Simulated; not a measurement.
# Heat carried by phonons in BN (F-43m)

Wanted: κ(T), lifetimes and mean free paths for BN. The starting cell is a computed one from a database.

Experimental results on record:
- thermal conductivity 760 W/m/K near room temperature (given in “Combining the AFLOW GIBBS and Elastic Libraries to efficiently and robustly screen thermo-mechanical properties of solids”, 2017, arXiv:1611.05714)

Main program and level: unnamed code; DFT LDA, scalar-relativistic, plane waves, PAW; PAW set soft_1.

## (1) The starting structure

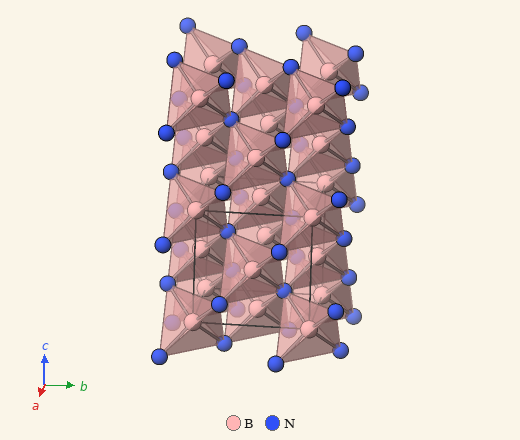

The cell as given, slightly off an axis (boron pink, nitrogen blue). 1×1×2 cells are drawn. This picture shows the conventional cell, with its axes. Some periodic images of atoms are drawn too.

As a file:

```cif
data_structure
_symmetry_space_group_name_H-M 'P 1'
_symmetry_Int_Tables_number 1
_cell_length_a 2.5640
_cell_length_b 2.5640
_cell_length_c 2.5640
_cell_angle_alpha 60.000
_cell_angle_beta 60.000
_cell_angle_gamma 60.000
_cell_volume 11.92
loop_
_atom_site_label
_atom_site_type_symbol
_atom_site_fract_x
_atom_site_fract_y
_atom_site_fract_z
_atom_site_occupancy
B1 B 0.00000 0.00000 0.00000 1
N2 N 0.75000 0.75000 0.75000 1
```

## (2) A first coarse run

A cheap single point shows whether the cell is a metal or an insulator and how far it is from rest; that sets the k-mesh and the occupations of what follows.

File input.yaml:

```yaml
crystal:
  lattice:
    - [0.0, 1.813001, 1.813001]
    - [1.813001, 0.0, 1.813001]
    - [1.813001, 1.813001, 0.0]
  atoms:
    - { symbol: B, position: [0.0, 0.0, 0.0] }
    - { symbol: "N", position: [0.75, 0.75, 0.75] }
kpoints:
  mp_grid: { grid: [8, 8, 8] }
hamiltonian:
  xc: lda
  pseudopotentials: { kind: paw, paw: { folder: soft_1 }, xc_functional: pbe }
scf:
  occupations: { method: gaussian, width: 0.1 }
  lower_state_search: "off"
output:
  forces: true
  stress: true
  eigenvalues: true
```

On the command line:

```bash
> dft run input.yaml --threads 18 --pin off --max-ram 92160MiB --backend cuda --events-out ev --progress --plain --runs-dir out --max-vram 78GiB
```

Numbers of over 12 decimals in the logs are rounded to 6 here.

The program printed:

```text
Engine: dft, aarch64-unknown-linux-gnu
Pseudopotentials: kind: paw
Pseudopotential: B, paw, valence charge 3, recommended cutoff 420 eV (normal), soft_1/B.paw
Pseudopotential: N, paw, valence charge 5, recommended cutoff 420 eV (normal), soft_1/N.paw
Functional definition: SPW92
  exchange = slater_x
  correlation = pw_c
device memory: the entry about to start is reckoned to put 0.5 GiB on a device that reports 140.1 GiB free (of which the cap on the GPU budget leaves the run 78.0 GiB)
GPU FFT provider: cuFFT
GPU libraries: cuBLAS 13.8.1, cuFFT 12.4.0, cuSOLVER 12.3.2
GPU matrix products: emulated (plane waves: as basis.precision tells), large ones in fixed point in workspaces of 1.00 GiB
Crystal: 2 atoms, lattice volume = 11.919 Å³
Basis set: ecut = 420 eV, 259 PW (Γ)
Bands: 8, of which v1, the nominal top of the filled ones, is band 4 counted from 1 (3 counted from 0)
Symmetry: 24 space group operations
Space group: F-43m (ITA 216), of the structure as read, at distance tolerance 2.3e-5 Å
k-points: 29 of 512 (time reversal used)
Non-local potential: B, projectors of the file, l = 0: 2, l = 1: 2, l = 2: 1
Non-local potential: N, projectors of the file, l = 0: 2, l = 1: 2, l = 2: 1
PAW form: soft (Blöchl's): semilocal exchange-correlation on the pseudo side does not see the compensation charge
PAW frozen core: B, regenerated for the run's functional, and the local potential with it (the file was generated under x = pbe(κ = 0.804, μ = 0.219515), c = pbe(β = 0.066725))
PAW frozen core: N, regenerated for the run's functional, and the local potential with it (the file was generated under x = pbe(κ = 0.804, μ = 0.219515), c = pbe(β = 0.066725))
PAW one-centre angular grid: B, 110 points (default); XC on 64 Gauss nodes
PAW one-centre angular grid: N, 110 points (default); XC on 64 Gauss nodes
Initial density: superposition of atomic densities (chi_scale 0.1, normalization cell, long waves kept (reshape's long-wave potential 0.00 eV rms))
Initial wavefunctions: pseudopotential atomic-orbital guess
GPU buffer pool allocated for 5832 grid points (all kernels)
GPU transforms: local potential and band sums: pruned to the plane-wave sphere, on 18×18×18
Functional: x = slater, c = lda
SCF iter   1: F=—  HF=-527.165246 eV  |F-HF|=—  |Δ(HF+E_count)|=         —  Δρ=1.41e-1  dr2=1.92e0  ethr=3.10e-3  ⟨swp⟩=4.0  Hψ=1519  notcnv=0
preconditioner: auto → none  [insulator: Δε(μ)=5.762 eV  Ē_g=20.087 eV  σ=0.100 eV  W_gap=1.00  n_scr=0 (ndim 8)  ℏωp=30.4 eV  f_vac=0.000  D(μ)=0.00/eV (n_scr^D=0)  ε∞_Penn≈3.3]
SCF iter   2: F=—  HF=-526.532488 eV  |F-HF|=—  |Δ(HF+E_count)|=   6.33e-1  Δρ=6.34e-2  dr2=2.68e-1  ethr=3.10e-3  ⟨swp⟩=2.1  Hψ=686  notcnv=0
SCF iter   3: F=—  HF=-526.460046 eV  |F-HF|=—  |Δ(HF+E_count)|=   7.24e-2  Δρ=2.16e-2  dr2=3.43e-2  ethr=3.10e-3  ⟨swp⟩=3.0  Hψ=453  notcnv=0
SCF iter   4: F=—  HF=-526.450240 eV  |F-HF|=—  |Δ(HF+E_count)|=   9.81e-3  Δρ=2.81e-3  dr2=3.26e-4  ethr=4.29e-4  ⟨swp⟩=2.9  Hψ=457  notcnv=0
SCF iter   5: F=—  HF=-526.450223 eV  |F-HF|=—  |Δ(HF+E_count)|=   1.63e-5  Δρ=1.88e-4  dr2=1.92e-6  ethr=4.08e-6  ⟨swp⟩=1.1  Hψ=470  notcnv=0
SCF iter   6: F=—  HF=-526.450236 eV  |F-HF|=—  |Δ(HF+E_count)|=   1.25e-5  Δρ=2.88e-5  dr2=2.57e-8  ethr=1.25e-9  ⟨swp⟩=5.7  Hψ=1200  notcnv=0
SCF iter   7: F=-526.450236 eV  HF=-526.450236 eV  |F-HF|=4.22e-9  |Δ(HF+E_count)|=   6.46e-9  Δρ=1.39e-5  dr2=6.66e-9  ethr=3.22e-10  ⟨swp⟩=2.1  Hψ=767  notcnv=0
SCF 1 converged in 7 iterations: F = -526.450236 eV  dr2 = 6.66e-9
  greatest PAW one-centre occupation: 0.780 electrons in one spin orbital (limit 2), on the N atom at site 1 (counted from 0), in its partial waves of l = 0
SCF converged after 7 iterations
Free energy (F): -526.450236 eV
Harris-Foulkes:  -526.450236 eV  (|F-HF|=4.22e-9)
Internal energy: -526.450236 eV  (E = F + TS)
E sigma→0 (E₀):  -526.450236 eV
Fermi energy:    12.938741 eV
--- Per-component energies (eV) ---
  E_band       = 23.920353
  E_kinetic    = 182.658573
  E_local      = -160.966182  (includes V_loc(G=0)·N_el)
  E_nonlocal   = 43.959142
  E_hartree    = 48.750884
  E_xc         = -92.213454
  E_vxc        = -114.458348  (∫ρ·V_xc dr)
  E_paw        = -191.468798  (= ΣΔE_a)
  E_vpaw       = -24.776126  (= ΣTr[D̂ρ^β])
  E_aug_tail   = 0.000962  (compensation charges beyond the density's cutoff)
  E_ewald      = -357.297240
  E_core_change = 0.125878  (= ΣΔE_core)
  E_smearing   = -0.000000  (= −TS)
  E_closure    = 0.000000  (closes the sum)
  Σ components = -526.450236   (vs F -526.450236, Δ=0.00e0)
--- Forces (eV/Å), atoms counted from 1 ---
  atom   1  B     -0.00000000    -0.00000000     0.00000000
  atom   2  N      0.00000000     0.00000000     0.00000000
  max |Σ_I F_I| component: 4.81e-16 eV/Å
--- Stress (GPa, compression-positive) ---
      -14.389031       0.000000      -0.000000
        0.000000     -14.389031       0.000000
       -0.000000       0.000000     -14.389031
  P = ⅓ Tr σ = -14.3890 GPa (-143.890 kbar)
--- Band table (eV; the first three rows and the last of 29) ---
  k-point 0: bands = ["-9.2055", "10.7664", "10.7664", "10.7664", "19.4146", "19.4146", "19.4146", "21.0317"]
  k-point 1: bands = ["-8.8275", "8.9172", "10.3879", "10.3879", "19.7987", "19.9784", "19.9784", "22.1712"]
  k-point 2: bands = ["-7.7288", "5.3510", "9.6435", "9.6435", "20.2968", "20.9175", "20.9175", "24.1144"]
  k-point 28: bands = ["-3.2755", "3.3014", "3.8129", "4.2713", "20.1669", "23.8720", "24.9625", "25.2810"]
```

It took 1 s on 1 × NVIDIA GB200 with 18 threads of Arm Neoverse V2, shared host; peak memory 0.98 GiB; 1.5 s of CPU time.

A gap read on the k-mesh alone can miss the band edges.

This step gave:

- pressure: -14.39 GPa
- gap on the k-mesh: 4.345 eV
- volume per atom: 5.959 Å³/atom

The start is under -14 GPa at this level and looks like an insulator or semiconductor on this mesh.

## (3) A loose first relaxation

The start is far from rest, so a relaxation with loose thresholds first brings it near the minimum.

input.yaml, as its differences from that of step 2:

```diff
@@ -9,3 +9,3 @@
 kpoints:
-  mp_grid: { grid: [8, 8, 8] }
+  mp_grid: { grid: [10, 10, 10] }
 hamiltonian:
@@ -20 +20,6 @@
   eigenvalues: true
+relax:
+  adjacent_minimum: "off"
+  f_tol: 0.05
+  max_steps: 80
+  cell: { stress_tol: 0.5 }
```

The program printed:

```text
[...]
Crystal: 2 atoms, lattice volume = 11.919 Å³
Basis set: ecut = 420 eV, 259 PW (Γ)
Bands: 8, of which v1, the nominal top of the filled ones, is band 4 counted from 1 (3 counted from 0)
Symmetry: 24 space group operations
[...]
k-points: 47 of 1000 (time reversal used)
[...]
SCF iter   1: F=—  HF=-527.165264 eV  |F-HF|=—  |Δ(HF+E_count)|=         —  Δρ=1.41e-1  dr2=1.92e0  ethr=3.10e-3  ⟨swp⟩=4.0  Hψ=2453  notcnv=0
[...]
SCF iter   2: F=—  HF=-526.532632 eV  |F-HF|=—  |Δ(HF+E_count)|=   6.33e-1  Δρ=6.34e-2  dr2=2.68e-1  ethr=3.10e-3  ⟨swp⟩=2.1  Hψ=1112  notcnv=0
[...]
SCF iter   7: F=-526.450397 eV  HF=-526.450397 eV  |F-HF|=1.46e-11  |Δ(HF+E_count)|=  1.18e-10  Δρ=7.31e-7  dr2=3.48e-11  ethr=7.26e-11  ⟨swp⟩=2.0  Hψ=1128  notcnv=0
SCF 1 converged in 7 iterations: F = -526.450397 eV  dr2 = 3.48e-11
[...]
relax step   1: F+E_penalty+E_count = -526.45039673 eV  Δ(F+E_penalty+E_count) = +0.000e0 eV  max|allowed force component| = 3.978e-16 eV/Å  Δτ_max = 0.0000 Å  P = -14.380 GPa  Ω = 11.919 Å³  (7 SCF iters, dr2 threshold 1.00e-7 eV, accepted)
[...]
Crystal: 2 atoms, lattice volume = 11.657 Å³
[...]
iter 1 solved again at ethr=4.08e-5 eV; its pass at ethr=3.10e-3 eV (dr2=3.26e-3 eV) is discarded
[...]
SCF iter   2: F=—  HF=-526.468711 eV  |F-HF|=—  |Δ(HF+E_count)|=   1.12e-3  Δρ=2.08e-3  dr2=3.87e-4  ethr=4.00e-5  ⟨swp⟩=2.5  Hψ=566  notcnv=0
[...]
SCF iter   5: F=-526.468580 eV  HF=-526.468580 eV  |F-HF|=5.35e-11  |Δ(HF+E_count)|=   1.31e-8  Δρ=2.94e-6  dr2=4.10e-10  ethr=2.50e-9  ⟨swp⟩=5.0  Hψ=1825  notcnv=0
SCF 2 converged in 5 iterations: F = -526.468580 eV  dr2 = 4.10e-10
[...]
relax step   2: F+E_penalty+E_count = -526.46858025 eV  Δ(F+E_penalty+E_count) = -1.818e-2 eV  max|allowed force component| = 1.226e-16 eV/Å  Δτ_max = 0.0000 Å  P = -6.147 GPa  Ω = 11.657 Å³  energy of the carried Pulay correction = +1.331e-3 eV  (5 SCF iters, dr2 threshold 2.00e-7 eV, accepted)
[...]
Crystal: 2 atoms, lattice volume = 11.470 Å³
Basis set: ecut = 420 eV, 229 PW (Γ)
[...]
SCF iter   5: F=-526.473024 eV  HF=-526.473024 eV  |F-HF|=3.75e-11  |Δ(HF+E_count)|=   6.57e-9  Δρ=1.45e-6  dr2=1.04e-10  ethr=2.48e-9  ⟨swp⟩=3.0  Hψ=1243  notcnv=0
SCF 3 converged in 5 iterations: F = -526.473024 eV  dr2 = 1.04e-10
[...]
relax step   3: F+E_penalty+E_count = -526.47302392 eV  Δ(F+E_penalty+E_count) = -4.444e-3 eV  max|allowed force component| = 1.827e-16 eV/Å  Δτ_max = 0.0000 Å  P = +0.303 GPa  Ω = 11.470 Å³  energy of the carried Pulay correction = +2.306e-3 eV  (5 SCF iters, dr2 threshold 2.00e-7 eV, accepted)
[...]
SCF iter   1: F=—  HF=-526.471156 eV  |F-HF|=—  |Δ(HF+E_count)|=         —  Δρ=2.67e-4  dr2=1.08e-6  ethr=1.26e-8  ⟨swp⟩=3.3  Hψ=3642  notcnv=0
[...]
SCF iter   2: F=—  HF=-526.471156 eV  |F-HF|=—  |Δ(HF+E_count)|=   1.98e-7  Δρ=1.29e-4  dr2=2.70e-7  ethr=1.26e-8  ⟨swp⟩=2.0  Hψ=553  notcnv=0
[...]
SCF iter   4: F=-526.471156 eV  HF=-526.471156 eV  |F-HF|=1.47e-11  |Δ(HF+E_count)|=   1.37e-8  Δρ=3.48e-6  dr2=3.58e-10  ethr=2.50e-11  ⟨swp⟩=3.0  Hψ=1414  notcnv=0
SCF 4 converged in 4 iterations: F = -526.471156 eV  dr2 = 3.58e-10
relax step   4: F+E_penalty+E_count = -526.47115644 eV  Δ(F+E_penalty+E_count) = +1.867e-3 eV  max|allowed force component| = 1.503e-16 eV/Å  Δτ_max = 0.0000 Å  P = -0.025 GPa  Ω = 11.470 Å³  stress off target by 2.55e-2 GPa  SCF on the basis re-selected at this cell (its energy is not comparable with the rows above)  (4 SCF iters)
basis re-selected at this cell: Δ(F+E_penalty+E_count) = +1.867e-3 eV, ΔP = -0.329 GPa vs the last step (what re-selecting the basis moved, of the pressure what is left beyond the Pulay correction that the steps carried, after the strain that the cell walked since its last selection, with what the two solves' SCF thresholds leave and, on support functions, any second-order correction that the steps lacked; it is no m [...]
SCF converged after 4 iterations
Free energy (F): -526.471156 eV
[...]
Internal energy: -526.471156 eV  (E = F + TS)
E sigma→0 (E₀):  -526.471156 eV
Fermi energy:    13.583177 eV
[...]
--- Stress (GPa, compression-positive) ---
       -0.025453      -0.000000      -0.000000
       -0.000000      -0.025453      -0.000000
       -0.000000      -0.000000      -0.025453
  P = ⅓ Tr σ = -0.0255 GPa (-0.255 kbar)
--- Band table (eV; the first three rows and the last of 47) ---
[...]
--- Relaxed structure (3 steps of the walk, 3 accepted, 1 SCFs on fresh bases) ---
  F+E_penalty+E_count = -526.47115644 eV   max|allowed force component| = 1.503e-16 eV/Å   (the final SCF, on the basis selected at the relaxed cell)
  cell:  # Å, volume = 11.4695 Å³
    - [0, 1.789941, 1.789941]
    - [1.789941, 0, 1.789941]
    - [1.789941, 1.789941, 0]
  atoms:
    - { symbol: B, position: [0, 0, 0] }
    - { symbol: N, position: [0.75, 0.75, 0.75] }
```

Wall time 3.7 s (1 × NVIDIA GB200 with 18 threads); peak memory 0.95 GiB; 7.6 s of CPU time.

Relaxation path:

| step | energy less that of the first step (eV) | largest force component (eV/Å) | pressure (GPa) | volume (Å³) |
| --- | --- | --- | --- | --- |
| 1 | 0.0000 | 0.0000 | -14.38 | 11.92 |
| 2 | -0.0182 | 0.0000 | -6.15 | 11.66 |
| 3 | -0.0226 | 0.0000 | 0.30 | 11.47 |
| 4* | -0.0208 | 0.0000 | -0.03 | 11.47 |

Relaxation steps marked * repeat the geometry before them on a plane-wave basis chosen anew for their cell, so energy and pressure can jump there.

Forces are held to the 24 operations that the run works with; a distortion that breaks them can't arise in this run.

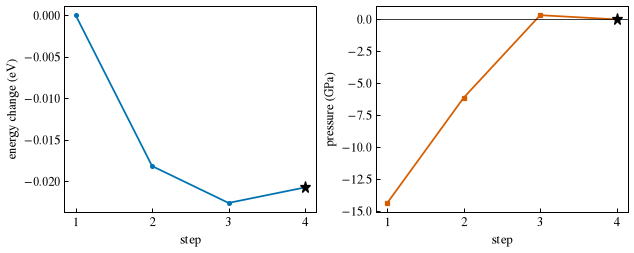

Energy and pressure along the relaxation. Stars mark steps on a basis chosen anew.

| conventional cell, symmetrised | before | after | change |
| --- | --- | --- | --- |
| a (Å) | 3.626 | 3.580 | -1.3 % |
| b (Å) | 3.626 | 3.580 | -1.3 % |
| c (Å) | 3.626 | 3.580 | -1.3 % |
| volume (Å³/atom) | 5.96 | 5.73 | -3.8 % |

The relaxed structure:

```xyz
2
Lattice="0.0000 1.7899 1.7899 1.7899 0.0000 1.7899 1.7899 1.7899 0.0000" Properties=species:S:1:pos:R:3 pbc="T T T"
B     0.0000    0.0000    0.0000
N     2.6849    2.6849    2.6849
```

This step gave:

```
pressure          : -0.02545 GPa
gap on the k-mesh : 4.389 eV
volume per atom   : 5.735 Å³/atom
```

The relaxation ends with a pressure of -0.03 GPa.

## (4) Relaxation

Phonons are second derivatives about a minimum, so cell and atoms are relaxed first, inside the symmetry of the start.

input.yaml, the sections that differ from step 3:

```yaml
crystal:
  lattice:
    - [0.0, 1.78994121, 1.78994121]
    - [1.78994121, 0.0, 1.78994121]
    - [1.78994121, 1.78994121, 0.0]
  atoms:
    - { symbol: B, position: [0.0, 0.0, 0.0] }
    - { symbol: "N", position: [0.75, 0.75, 0.75] }
kpoints:
  mp_grid: { grid: [12, 12, 12] }
scf:
  occupations: { method: gaussian, width: 0.02 }
  lower_state_search: "off"
relax:
  adjacent_minimum: "off"
  f_tol: 0.005
  max_steps: 80
  cell: { stress_tol: 0.05 }
# hamiltonian, output: as in step 3
```

The program printed:

```text
[...]
GPU FFT provider: cuFFT
GPU libraries: cuBLAS 13.8.1, cuFFT 12.4.0, cuSOLVER 12.3.2
[...]
Crystal: 2 atoms, lattice volume = 11.470 Å³
Basis set: ecut = 420 eV, 229 PW (Γ)
Bands: 8, of which v1, the nominal top of the filled ones, is band 4 counted from 1 (3 counted from 0)
Symmetry: 24 space group operations
[...]
P = ⅓ Tr σ = -0.0186 GPa (-0.186 kbar)
--- Band table (eV; the first three rows and the last of 72) ---
[...]
--- Relaxed structure (1 steps of the walk, 1 accepted, 1 SCFs on fresh bases) ---
[...]
cell:  # Å, volume = 11.4695 Å³
    - [0.0, 1.78994121, 1.78994121]
    - [1.78994121, 0.0, 1.78994121]
    - [1.78994121, 1.78994121, 0.0]
  atoms:
    - { symbol: B, position: [0.0, 0.0, 0.0] }
    - { symbol: N, position: [0.750000, 0.750000, 0.750000] }
[key lines of the parts left out:]
SCF converged after 2 iterations
Free energy (F): -526.471162 eV
Fermi energy:    13.583165 eV
```

Run time: 2.5 s. Hardware: 1 × NVIDIA GB200 with 18 threads; peak memory 0.97 GiB.

Little changed from the start: no atom moved by 0.005 Å and no cell edge by 0.1 %.

Numbers from this step:

* pressure: -0.01863 GPa

## (5) Tight relaxation

The thresholds are tightened for a last relaxation ahead of the phonons, and where mesh or smearing change with them the cell follows.

input.yaml, the sections that differ from step 4:

```yaml
scf:
  occupations: { method: fixed }
  lower_state_search: "off"
relax:
  adjacent_minimum: "off"
  f_tol: 0.001
  max_steps: 60
  cell: { stress_tol: 0.01 }
# crystal, kpoints, hamiltonian, output: as in step 4
```

The program printed:

```text
[...]
GPU FFT provider: cuFFT
GPU libraries: cuBLAS 13.8.1, cuFFT 12.4.0, cuSOLVER 12.3.2
[...]
Crystal: 2 atoms, lattice volume = 11.470 Å³
Basis set: ecut = 420 eV, 229 PW (Γ)
Bands: 8, of which v1, the nominal top of the filled ones, is band 4 counted from 1 (3 counted from 0)
Symmetry: 24 space group operations
[...]
P = ⅓ Tr σ = -0.0080 GPa (-0.080 kbar)
--- Band table (eV; the first three rows and the last of 72) ---
[...]
--- Relaxed structure (2 steps of the walk, 2 accepted, 1 SCFs on fresh bases) ---
[...]
cell:  # Å, volume = 11.4692 Å³
    - [0, 1.789926, 1.789926]
    - [1.789926, 0, 1.789926]
    - [1.789926, 1.789926, 0]
  atoms:
    - { symbol: B, position: [0, 0, 0] }
    - { symbol: N, position: [0.750000, 0.750000, 0.750000] }
[key lines of the parts left out:]
SCF converged after 4 iterations
Free energy (F): -526.471163 eV
Fermi energy:    11.389176 eV
```

It took 3.3 s on 1 × NVIDIA GB200 with 18 threads; peak memory 1 GiB; 8.4 s of CPU time.

Little changed from the start: no atom moved by 0.005 Å and no cell edge by 0.1 %.

This step gave:

- pressure: -0.008019 GPa

The residual pressure is -0.0080 GPa, small enough for phonons.

## (6) An input with a fault

This input was changed on purpose, to see how the program answers.

File input.yaml:

```yaml
crystal:
  lattice:
    - [0.0, 1.7899255272, 1.7899255272]
    - [1.7899255272, 0.0, 1.7899255272]
    - [1.7899255272, 1.7899255272, 0.0]
  atoms:
    - { symbol: B, position: [0.0, 0.0, 0.0] }
    - { symbol: "N", position: [0.75, 0.75, 0.75] }
kpoints:
  mp_grid: { grid: [12, 12, 12] }
hamiltonian:
  xc: lda
  pseudopotentials: { kind: paw, paw: { folder: soft_1 }, xc_functional: pbe }
scf:
  occupations: { method: fixed }
  lower_state_search: "off"
  max_iter: 80
output:
  eigenvalues: true
phonons:
  supercell: [3, 3, 3]
  dielectric: false
  third_order: { supercell: [3, 3, 3], pair_cutoff: 1.7 }
  lattice_thermal_conductivity:
    qmesh: [15, 16, 17]
    temperatures: [300]
    isotope_mass_variance:
      - { species: B, variance: 0.001354 }
      - { species: "N", variance: 1.838e-05 }
```

The program printed:

```text
Error: invalid value for `phonons.lattice_thermal_conductivity.qmesh`: [15, 16, 17] is not mapped onto itself by every operation of the crystal's point group, which phonons.lattice_thermal_conductivity requires of this mesh (its Boltzmann solve uses the whole point group); the smallest at or above it that is: [17, 17, 17]
```

Elapsed: 0.07 s, on 18 threads; peak memory 0.053 GiB.

The program refused the input before any cycle.

The program's message: “Error: invalid value for `phonons.lattice_thermal_conductivity.qmesh`: [15, 16, 17] is not mapped onto itself by every operation of the crystal's point group, which phonons.lattice_thermal_conductivit …”

The fault put into the input: a q mesh that breaks the point group.

(Part 1 of 3 ends here.)

[Logs are printed without paths, hosts, clocks, repeated set-up lines and the standing remarks that a program may print on its own settings, such as how far it seeks lower states.]

[Hosts, paths, dates, database ids (printed as entryN), source tags and the programs' standing remarks are cut or masked in the printed files.]

[A step with changed settings may run another functional than the one named; its input shows which.]
